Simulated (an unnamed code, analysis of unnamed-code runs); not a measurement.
**The self-interstitial O_i (6-fold void) in SiO2 (P3_221) at charge 0**

How does the lattice of SiO2 (P3_221) respond to O_i (6-fold void) at charge 0, and which states lie at the filling edge? The model is a cell of 72 host atoms with 1 O put in.

Program: the unnamed code. Level of theory: plane-wave PAW DFT, PBE; relaxation and single points of a defect supercell. Results are calculated unless marked as measured.

## 1. The structure

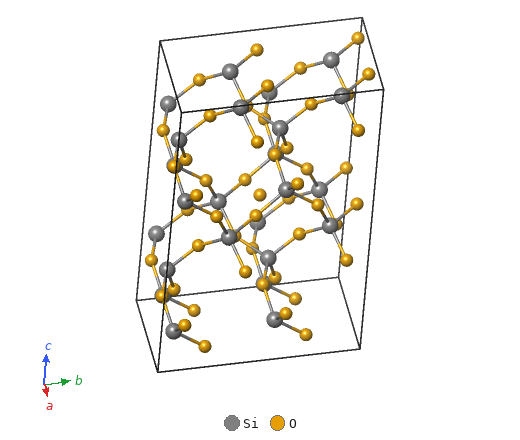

Start, viewed slightly off an axis; silicon grey, oxygen orange.

The cell holds 73 atoms: 24 Si and 49 O. Its edges and angles: a = 10.042 Å, b = 10.042 Å, c = 11.019 Å, α = 90.0°, β = 90.0°, γ = 120.0°. It derives from SiO2 (space group P3_221). Nearest the centre at fractional (0.463, 0.173, 0.405): O73 at 0.00 Å, O9 at 2.14 Å, Si3 at 2.20 Å, O23 at 2.27 Å, O17 at 2.28 Å, O40 at 2.29 Å, O7 at 2.37 Å, O51 at 2.65 Å.

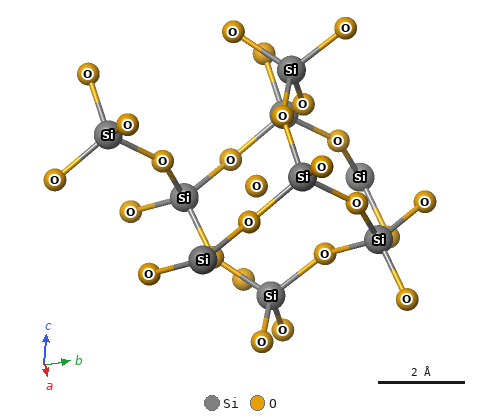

The atoms within 5 Å of the centre. Bonds to atoms that aren't drawn are left out.

Known beforehand: the electronic dielectric constant, (2.49, 2.49, 2.52), and the static one, (4.63, 4.63, 4.85), from a response run on this crystal (DFPT, PBEsol) at that run's own cell.

The cell's shortest repeat is 10.0 Å.

## 2. Geometry, PBE

Each atom starts 0.05 Å or so off its site in a random direction. Forces are taken at the zone centre alone.

q0.relax_smeared/input.yaml

```yaml
crystal:
  lattice:
    - [10.04163817, 0.0, 0.0]
    - [-5.02081909, 8.69631375, 0.0]
    - [0.0, 0.0, 11.01854852]
  atoms:
    - { symbol: Si, position: [0.0, 0.23823734, 0.16666667] }
    - { symbol: Si, position: [0.26176266, 0.26176266, 0.0] }
    - { symbol: Si, position: [0.23823734, 0.0, 0.33333333] }
    - { symbol: O, position: [0.07929005, 0.3720686, 0.26942524] }
    - { symbol: O, position: [0.29277855, 0.42070995, 0.43609191] }
    - { symbol: O, position: [0.1279314, 0.20722145, 0.10275858] }
    - { symbol: O, position: [0.20722145, 0.1279314, 0.39724142] }
    - { symbol: O, position: [0.42070995, 0.29277855, 0.06390809] }
    - { symbol: O, position: [0.3720686, 0.07929005, 0.23057476] }
    - { symbol: Si, position: [0.0, 0.23823734, 0.66666667] }
    - { symbol: Si, position: [0.26176266, 0.26176266, 0.5] }
    - { symbol: Si, position: [0.23823734, 0.0, 0.83333333] }
    - { symbol: O, position: [0.07929005, 0.3720686, 0.76942524] }
    - { symbol: O, position: [0.29277855, 0.42070995, 0.93609191] }
    - { symbol: O, position: [0.1279314, 0.20722145, 0.60275858] }
    - { symbol: O, position: [0.20722145, 0.1279314, 0.89724142] }
    - { symbol: O, position: [0.42070995, 0.29277855, 0.56390809] }
    - { symbol: O, position: [0.3720686, 0.07929005, 0.73057476] }
    - { symbol: Si, position: [0.0, 0.73823734, 0.16666667] }
    - { symbol: Si, position: [0.26176266, 0.76176266, 0.0] }
    - { symbol: Si, position: [0.23823734, 0.5, 0.33333333] }
    - { symbol: O, position: [0.07929005, 0.8720686, 0.26942524] }
    - { symbol: O, position: [0.29277855, 0.92070995, 0.43609191] }
    - { symbol: O, position: [0.1279314, 0.70722145, 0.10275858] }
    - { symbol: O, position: [0.20722145, 0.6279314, 0.39724142] }
    - { symbol: O, position: [0.42070995, 0.79277855, 0.06390809] }
    - { symbol: O, position: [0.3720686, 0.57929005, 0.23057476] }
    - { symbol: Si, position: [0.0, 0.73823734, 0.66666667] }
    - { symbol: Si, position: [0.26176266, 0.76176266, 0.5] }
    - { symbol: Si, position: [0.23823734, 0.5, 0.83333333] }
    - { symbol: O, position: [0.07929005, 0.8720686, 0.76942524] }
    - { symbol: O, position: [0.29277855, 0.92070995, 0.93609191] }
    - { symbol: O, position: [0.1279314, 0.70722145, 0.60275858] }
    - { symbol: O, position: [0.20722145, 0.6279314, 0.89724142] }
    - { symbol: O, position: [0.42070995, 0.79277855, 0.56390809] }
    - { symbol: O, position: [0.3720686, 0.57929005, 0.73057476] }
    - { symbol: Si, position: [0.5, 0.23823734, 0.16666667] }
    - { symbol: Si, position: [0.76176266, 0.26176266, 0.0] }
    - { symbol: Si, position: [0.73823734, 0.0, 0.33333333] }
    - { symbol: O, position: [0.57929005, 0.3720686, 0.26942524] }
    - { symbol: O, position: [0.79277855, 0.42070995, 0.43609191] }
    - { symbol: O, position: [0.6279314, 0.20722145, 0.10275858] }
    - { symbol: O, position: [0.70722145, 0.1279314, 0.39724142] }
    - { symbol: O, position: [0.92070995, 0.29277855, 0.06390809] }
    - { symbol: O, position: [0.8720686, 0.07929005, 0.23057476] }
    - { symbol: Si, position: [0.5, 0.23823734, 0.66666667] }
    - { symbol: Si, position: [0.76176266, 0.26176266, 0.5] }
    - { symbol: Si, position: [0.73823734, 0.0, 0.83333333] }
    - { symbol: O, position: [0.57929005, 0.3720686, 0.76942524] }
    - { symbol: O, position: [0.79277855, 0.42070995, 0.93609191] }
    - { symbol: O, position: [0.6279314, 0.20722145, 0.60275858] }
    - { symbol: O, position: [0.70722145, 0.1279314, 0.89724142] }
    - { symbol: O, position: [0.92070995, 0.29277855, 0.56390809] }
    - { symbol: O, position: [0.8720686, 0.07929005, 0.73057476] }
    - { symbol: Si, position: [0.5, 0.73823734, 0.16666667] }
    - { symbol: Si, position: [0.76176266, 0.76176266, 0.0] }
    - { symbol: Si, position: [0.73823734, 0.5, 0.33333333] }
    - { symbol: O, position: [0.57929005, 0.8720686, 0.26942524] }
    - { symbol: O, position: [0.79277855, 0.92070995, 0.43609191] }
    - { symbol: O, position: [0.6279314, 0.70722145, 0.10275858] }
    - { symbol: O, position: [0.70722145, 0.6279314, 0.39724142] }
    - { symbol: O, position: [0.92070995, 0.79277855, 0.06390809] }
    - { symbol: O, position: [0.8720686, 0.57929005, 0.23057476] }
    - { symbol: Si, position: [0.5, 0.73823734, 0.66666667] }
    - { symbol: Si, position: [0.76176266, 0.76176266, 0.5] }
    - { symbol: Si, position: [0.73823734, 0.5, 0.83333333] }
    - { symbol: O, position: [0.57929005, 0.8720686, 0.76942524] }
    - { symbol: O, position: [0.79277855, 0.92070995, 0.93609191] }
    - { symbol: O, position: [0.6279314, 0.70722145, 0.60275858] }
    - { symbol: O, position: [0.70722145, 0.6279314, 0.89724142] }
    - { symbol: O, position: [0.92070995, 0.79277855, 0.56390809] }
    - { symbol: O, position: [0.8720686, 0.57929005, 0.73057476] }
    - { symbol: O, position: [0.462931, 0.173328, 0.405135] }
  host:
    repeats: [2, 2, 2]
    atoms:
      - { symbol: Si, position: [0.0, 0.47647467, 0.33333333] }
      - { symbol: Si, position: [0.52352533, 0.52352533, 0.0] }
      # ... 7 more atoms of the perfect host
basis:
  ecutwfc: 420
  xc_grid: 2
hamiltonian:
  xc: pbe
  pseudopotentials: { kind: paw, paw: { folder: soft_1 } }
kpoints:
  mp_grid: { grid: [1, 1, 1] }
scf:
  occupations: { method: fermi_dirac, width: 0.01 }
  max_iter: 80
output:
  forces: true
  charged_corrections:
    epsilon: [2.49, 2.49, 2.52]
    static_epsilon: [4.63, 4.63, 4.85]
    defect_position: [0.462931, 0.173328, 0.405135]
relax:
  f_tol: 0.01
  max_steps: 80
  random_displacement: { amplitude: 0.05, seed: 2742 }
checkpoint:
  write: "../q0.relax_smeared.run"
  compress: false
  write_wavefunctions: true
  write_every: 100000
```

Launch:

```sh
dft run input.yaml --threads 4 --pin off --max-ram 11304MiB --backend cpu --events-out ev --progress --plain --runs-dir out
```

Numbers of over 12 decimals in the logs are rounded to 6 here.

The program printed:

```text
[... repeated set-up lines and file paths are left out, and long positions are rounded to six places ...]
Engine: dft, aarch64-unknown-linux-gnu
Pseudopotentials: kind: paw
Pseudopotential: Si, paw, valence charge 4, recommended cutoff 420 eV (normal), soft_1/Si.paw
Pseudopotential: O, paw, valence charge 6, recommended cutoff 420 eV (normal), soft_1/O.paw
Functional definition: PBE
  parameter kappa = 0.804
  parameter beta = 0.066725
  exchange = pbe_x(kappa = kappa, mu = beta*pi^2/3)
  correlation = pbe_c(beta = beta)
Crystal: 73 atoms, lattice volume = 962.197 Å³
Basis set: ecut = 420 eV, 18793 PW (Γ), exchange–correlation on 144×144×150 points (8 copies of the dense FFT grid, shifted against one another)
Bands: 268, of which v1, the nominal top of the filled ones, is band 195 counted from 1 (194 counted from 0)
Symmetry: 1 space group operations
k-points: 1
Non-local potential: Si, projectors of the file, l = 0: 2, l = 1: 2, l = 2: 1
Non-local potential: O, projectors of the file, l = 0: 2, l = 1: 2, l = 2: 1
PAW form: soft (Blöchl's): semilocal exchange-correlation on the pseudo side does not see the compensation charge
PAW one-centre angular grid: Si, 110 points (default); XC on 64 Gauss nodes
PAW one-centre angular grid: O, 110 points (default); XC on 64 Gauss nodes
Initial density: superposition of atomic densities (chi_scale 0.1, normalization cell, long waves kept (reshape's long-wave potential 0.18 eV rms))
Initial wavefunctions: pseudopotential atomic-orbital guess
Functional: x = pbe(κ = 0.804, μ = 0.219515), c = pbe(β = 0.066725)
SCF iter   1: F=—  HF=-43175.856282 eV  |F-HF|=—  |Δ(HF+E_count)|=         —  Δρ=1.32e-1  dr2=1.49e2  ethr=3.10e-3  ⟨swp⟩=6.0  Hψ=1195  notcnv=0  defer=28
preconditioner: auto → Resta (q_TF=auto, 2.347 Å⁻¹)  ε∞=2.8  [insulator: Δε(μ)=0.430 eV  Ē_g=17.675 eV  σ=0.010 eV  W_gap=1.00  n_scr=212 (ndim 8)  ℏωp=23.6 eV  f_vac=0.014  D(μ)=0.00/eV (n_scr^D=0)  ε∞_Penn≈2.8]
SCF iter   2: F=—  HF=-43135.342978 eV  |F-HF|=—  |Δ(HF+E_count)|=    4.05e1  Δρ=4.98e-2  dr2=1.00e1  ethr=3.10e-3  ⟨swp⟩=4.0  Hψ=650  notcnv=0  defer=66
SCF iter   3: F=—  HF=-43135.370746 eV  |F-HF|=—  |Δ(HF+E_count)|=   2.78e-2  Δρ=3.48e-2  dr2=3.48e0  ethr=2.56e-3  ⟨swp⟩=2.0  Hψ=463  notcnv=0  defer=66
SCF iter   4: F=—  HF=-43135.522591 eV  |F-HF|=—  |Δ(HF+E_count)|=   1.52e-1  Δρ=3.06e-2  dr2=3.46e0  ethr=8.92e-4  ⟨swp⟩=3.0  Hψ=470  notcnv=0  defer=66
SCF iter   5: F=—  HF=-43135.057191 eV  |F-HF|=—  |Δ(HF+E_count)|=   4.65e-1  Δρ=2.41e-2  dr2=2.17e0  ethr=8.87e-4  ⟨swp⟩=3.0  Hψ=464  notcnv=0  defer=66
SCF iter   6: F=—  HF=-43134.747292 eV  |F-HF|=—  |Δ(HF+E_count)|=   3.10e-1  Δρ=8.93e-3  dr2=2.16e-1  ethr=5.57e-4  ⟨swp⟩=2.0  Hψ=463  notcnv=0  defer=66
SCF iter   7: F=—  HF=-43134.994607 eV  |F-HF|=—  |Δ(HF+E_count)|=   2.47e-1  Δρ=3.61e-2  dr2=4.19e0  ethr=5.54e-5  ⟨swp⟩=3.0  Hψ=357  notcnv=0  defer=66
SCF iter   8: F=—  HF=-43134.740225 eV  |F-HF|=—  |Δ(HF+E_count)|=   2.54e-1  Δρ=7.60e-3  dr2=2.28e-1  ethr=5.54e-5  ⟨swp⟩=3.0  Hψ=357  notcnv=0  defer=66
SCF iter   9: F=—  HF=-43134.741600 eV  |F-HF|=—  |Δ(HF+E_count)|=   1.38e-3  Δρ=1.22e-2  dr2=4.09e-1  ethr=5.54e-5  ⟨swp⟩=1.0  Hψ=202  notcnv=0  defer=66
SCF iter  10: F=—  HF=-43134.734110 eV  |F-HF|=—  |Δ(HF+E_count)|=   7.49e-3  Δρ=4.76e-3  dr2=6.47e-2  ethr=5.54e-5  ⟨swp⟩=1.0  Hψ=202  notcnv=0  defer=66
SCF iter  11: F=—  HF=-43134.734453 eV  |F-HF|=—  |Δ(HF+E_count)|=   3.43e-4  Δρ=5.15e-3  dr2=7.90e-2  ethr=1.66e-5  ⟨swp⟩=1.0  Hψ=309  notcnv=0  defer=66
SCF iter  12: F=—  HF=-43134.733250 eV  |F-HF|=—  |Δ(HF+E_count)|=   1.20e-3  Δρ=2.49e-3  dr2=2.22e-2  ethr=1.66e-5  ⟨swp⟩=1.0  Hψ=202  notcnv=0  defer=66
SCF iter  13: F=—  HF=-43134.733008 eV  |F-HF|=—  |Δ(HF+E_count)|=   2.42e-4  Δρ=1.38e-3  dr2=5.86e-3  ethr=5.69e-6  ⟨swp⟩=1.0  Hψ=202  notcnv=0  defer=66
SCF iter  14: F=—  HF=-43134.733691 eV  |F-HF|=—  |Δ(HF+E_count)|=   6.82e-4  Δρ=3.49e-3  dr2=4.14e-2  ethr=1.50e-6  ⟨swp⟩=2.0  Hψ=203  notcnv=0  defer=66  recentre
SCF iter  15: F=—  HF=-43134.733312 eV  |F-HF|=—  |Δ(HF+E_count)|=   3.78e-4  Δρ=2.56e-3  dr2=2.31e-2  ethr=1.50e-6  ⟨swp⟩=1.0  Hψ=202  notcnv=0  defer=66
SCF iter  16: F=—  HF=-43134.732907 eV  |F-HF|=—  |Δ(HF+E_count)|=   4.05e-4  Δρ=4.55e-4  dr2=1.15e-3  ethr=1.50e-6  ⟨swp⟩=1.0  Hψ=202  notcnv=0  defer=66
SCF iter  17: F=—  HF=-43134.732176 eV  |F-HF|=—  |Δ(HF+E_count)|=   7.31e-4  Δρ=2.22e-4  dr2=3.72e-4  ethr=2.94e-7  ⟨swp⟩=1.0  Hψ=202  notcnv=0  defer=66
SCF iter  18: F=—  HF=-43134.732174 eV  |F-HF|=—  |Δ(HF+E_count)|=   1.60e-6  Δρ=2.70e-4  dr2=4.55e-4  ethr=9.53e-8  ⟨swp⟩=1.0  Hψ=202  notcnv=0  defer=66
SCF iter  19: F=—  HF=-43134.732169 eV  |F-HF|=—  |Δ(HF+E_count)|=   4.77e-6  Δρ=2.14e-4  dr2=3.58e-4  ethr=9.53e-8  ⟨swp⟩=1.0  Hψ=202  notcnv=0  defer=66
SCF iter  20: F=—  HF=-43134.732166 eV  |F-HF|=—  |Δ(HF+E_count)|=   2.89e-6  Δρ=2.49e-4  dr2=3.14e-4  ethr=9.17e-8  ⟨swp⟩=1.0  Hψ=202  notcnv=0  defer=66
SCF iter  21: F=—  HF=-43134.732172 eV  |F-HF|=—  |Δ(HF+E_count)|=   5.53e-6  Δρ=5.25e-4  dr2=9.61e-4  ethr=8.06e-8  ⟨swp⟩=1.0  Hψ=202  notcnv=0  defer=66  recentre
SCF iter  22: F=—  HF=-43134.732160 eV  |F-HF|=—  |Δ(HF+E_count)|=   1.18e-5  Δρ=2.51e-4  dr2=2.85e-4  ethr=8.06e-8  ⟨swp⟩=1.0  Hψ=202  notcnv=0  defer=66
[...]
relax step   4: F+E_penalty+E_count = -43139.73733781 eV  Δ(F+E_penalty+E_count) = -8.046e-1 eV  max|allowed force component| = 1.430e0 eV/Å  Δτ_max = 0.2000 Å  (6 SCF iters, dr2 threshold 1.00e-4 eV, accepted)
relax step   5: F+E_penalty+E_count = -43139.86715777 eV  Δ(F+E_penalty+E_count) = -1.298e-1 eV  max|allowed force component| = 2.388e0 eV/Å  Δτ_max = 0.1949 Å  (6 SCF iters, dr2 threshold 1.00e-4 eV, accepted)
relax step   6: F+E_penalty+E_count = -43140.10519773 eV  Δ(F+E_penalty+E_count) = -2.380e-1 eV  max|allowed force component| = 1.216e0 eV/Å  Δτ_max = 0.2000 Å  (6 SCF iters, dr2 threshold 1.00e-4 eV, accepted)
relax step   7: F+E_penalty+E_count = -43140.29431833 eV  Δ(F+E_penalty+E_count) = -1.891e-1 eV  max|allowed force component| = 1.077e0 eV/Å  Δτ_max = 0.2000 Å  (6 SCF iters, dr2 threshold 1.00e-4 eV, accepted)
relax step   8: F+E_penalty+E_count = -43140.35759211 eV  Δ(F+E_penalty+E_count) = -6.327e-2 eV  max|allowed force component| = 1.665e0 eV/Å  Δτ_max = 0.1531 Å  (6 SCF iters, dr2 threshold 1.00e-4 eV, accepted)
relax step   9: F+E_penalty+E_count = -43140.58455244 eV  Δ(F+E_penalty+E_count) = -2.270e-1 eV  max|allowed force component| = 1.157e0 eV/Å  Δτ_max = 0.2000 Å  (6 SCF iters, dr2 threshold 1.00e-4 eV, accepted)
relax step  10: F+E_penalty+E_count = -43140.76001662 eV  Δ(F+E_penalty+E_count) = -1.755e-1 eV  max|allowed force component| = 7.539e-1 eV/Å  Δτ_max = 0.2000 Å  (6 SCF iters, dr2 threshold 1.00e-4 eV, accepted)
relax step  11: F+E_penalty+E_count = -43140.89002361 eV  Δ(F+E_penalty+E_count) = -1.300e-1 eV  max|allowed force component| = 4.595e-1 eV/Å  Δτ_max = 0.2000 Å  (6 SCF iters, dr2 threshold 1.00e-4 eV, accepted)
relax step  12: F+E_penalty+E_count = -43140.96708062 eV  Δ(F+E_penalty+E_count) = -7.706e-2 eV  max|allowed force component| = 9.663e-2 eV/Å  Δτ_max = 0.2000 Å  (6 SCF iters, dr2 threshold 7.84e-5 eV, accepted)
relax step  13: F+E_penalty+E_count = -43140.98536269 eV  Δ(F+E_penalty+E_count) = -1.828e-2 eV  max|allowed force component| = 2.653e-2 eV/Å  Δτ_max = 0.0759 Å  (8 SCF iters, dr2 threshold 5.84e-7 eV, accepted)
relax step  14: F+E_penalty+E_count = -43140.98674012 eV  Δ(F+E_penalty+E_count) = -1.377e-3 eV  max|allowed force component| = 3.454e-2 eV/Å  Δτ_max = 0.0247 Å  (8 SCF iters, accepted)
relax step  15: F+E_penalty+E_count = -43140.98672289 eV  Δ(F+E_penalty+E_count) = +1.723e-5 eV  max|allowed force component| = 5.233e-2 eV/Å  Δτ_max = 0.0067 Å  (7 SCF iters, rejected (line search))
[...]
relax step  16: F+E_penalty+E_count = -43140.98693211 eV  Δ(F+E_penalty+E_count) = -1.920e-4 eV  max|allowed force component| = 6.413e-3 eV/Å  Δτ_max = 0.0032 Å  (6 SCF iters, accepted)
NSCF: frozen V_eff on 1 k-points
the band table was solved once a step of the walk had ended and its energy, with any forces and stress, was formed, with the checks that follow a solve (1348 applications of the Hamiltonian). They found nothing against the state; [...]
SCF converged after 6 iterations
Free energy (F): -43140.986932 eV
Harris-Foulkes:  -43140.986932 eV  (|F-HF|=2.05e-8)
Internal energy: -43140.986932 eV  (E = F + TS)
E sigma→0 (E₀):  -43140.986932 eV
Fermi energy:    5.188076 eV
--- Per-component energies (eV) ---
  E_band       = -1839.560589
  E_kinetic    = 9474.489730
  E_local      = -24564.646289  (includes V_loc(G=0)·N_el)
  E_nonlocal   = 3086.006870
  E_hartree    = 9024.342820
  E_xc         = -4887.251219
  E_vxc        = -5655.476019  (∫ρ·V_xc dr)
  E_paw        = -20303.832895  (= ΣΔE_a)
  E_vpaw       = -2228.660444  (= ΣTr[D̂ρ^β])
  E_aug_tail   = 0.040726  (compensation charges beyond the density's cutoff)
  E_ewald      = -14970.136675
  E_smearing   = -0.000000  (= −TS)
  E_closure    = -0.000000  (closes the sum)
  Σ components = -43140.986932   (vs F -43140.986932, Δ=0.00e0)
--- Forces (eV/Å), atoms counted from 1 ---
  atom   1  Si     0.00001354    -0.00053893     0.00010184
  atom   2  Si    -0.00228918    -0.00016982     0.00023296
  atom   3  Si    -0.00412531    -0.00250574    -0.00006962
  [... 3 atoms left out ...]
  atom   7  O      0.00020378    -0.00058100     0.00026705
  [... 1 atom left out ...]
  atom   9  O     -0.00260890    -0.00641467     0.00399987
  [... 7 atoms left out ...]
  atom  17  O      0.00259900    -0.00035358     0.00152221
  [... 5 atoms left out ...]
  atom  23  O     -0.00259158     0.00423811    -0.00285759
  [... 13 atoms left out ...]
  atom  37  Si     0.00295684     0.00340077    -0.00111395
  [... 2 atoms left out ...]
  atom  40  O      0.00110866     0.00261470     0.00210350
  [... 2 atoms left out ...]
  atom  43  O     -0.00064006    -0.00005524     0.00103416
  [... 7 atoms left out ...]
  atom  51  O      0.00069569     0.00010761    -0.00025224
  [... 21 atoms left out ...]
  atom  73  O      0.00163924     0.00148665    -0.00449679
  max |Σ_I F_I| component: 2.31e-4 eV/Å
--- Band table (eV) ---
  k-point 0: bands = ["-18.5222", "-17.1480", "-16.8124", "-16.7324", [... 260 left out ...] "13.6310", "13.6639", "13.7147", "13.7184"]
--- Relaxed structure (16 steps of the walk, 15 accepted, 0 SCFs on fresh bases) ---
  F+E_penalty+E_count = -43140.98693211 eV   max|allowed force component| = 6.413e-3 eV/Å
  atoms:
    - { symbol: Si, position: [0.010805, 0.243024, 0.168118] }
    - { symbol: Si, position: [0.268769, 0.270410, -0.002994] }
    - { symbol: Si, position: [0.222320, -0.018817, 0.358717] }
    [... 3 atoms left out ...]
    - { symbol: O, position: [0.208804, 0.129020, 0.399925] }
    [... 1 atom left out ...]
    - { symbol: O, position: [0.353027, 0.093654, 0.175324] }
    [... 7 atoms left out ...]
    - { symbol: O, position: [0.422039, 0.295725, 0.567546] }
    [... 5 atoms left out ...]
    - { symbol: O, position: [0.254633, 0.904911, 0.476101] }
    [... 13 atoms left out ...]
    - { symbol: Si, position: [0.512307, 0.259722, 0.149915] }
    [... 2 atoms left out ...]
    - { symbol: O, position: [0.573240, 0.372536, 0.267283] }
    [... 2 atoms left out ...]
    - { symbol: O, position: [0.712385, 0.126129, 0.400888] }
    [... 7 atoms left out ...]
    - { symbol: O, position: [0.625699, 0.205343, 0.604333] }
    [... 21 atoms left out ...]
    - { symbol: O, position: [0.382662, 0.024286, 0.283253] }
```

The job ended after 1.9 min (4 threads of Arm Neoverse V1, shared host; peak memory 1.1 GiB).

(Part 1 of 2 ends here.)

[Logs are printed without paths, hosts, clocks, repeated set-up lines and the standing remarks that a program may print on its own settings, such as how far it seeks lower states.]

[Hosts, paths, dates, database ids (printed as entryN), source tags and the programs' standing remarks are cut or masked in the printed files.]

[A defect's name tells the site on which it was built; relaxed atoms can leave that site.]

[For some hosts the program warned that the k-mesh of the response run may be too coarse for force constants and the static dielectric constant; such warnings are not shown here.]
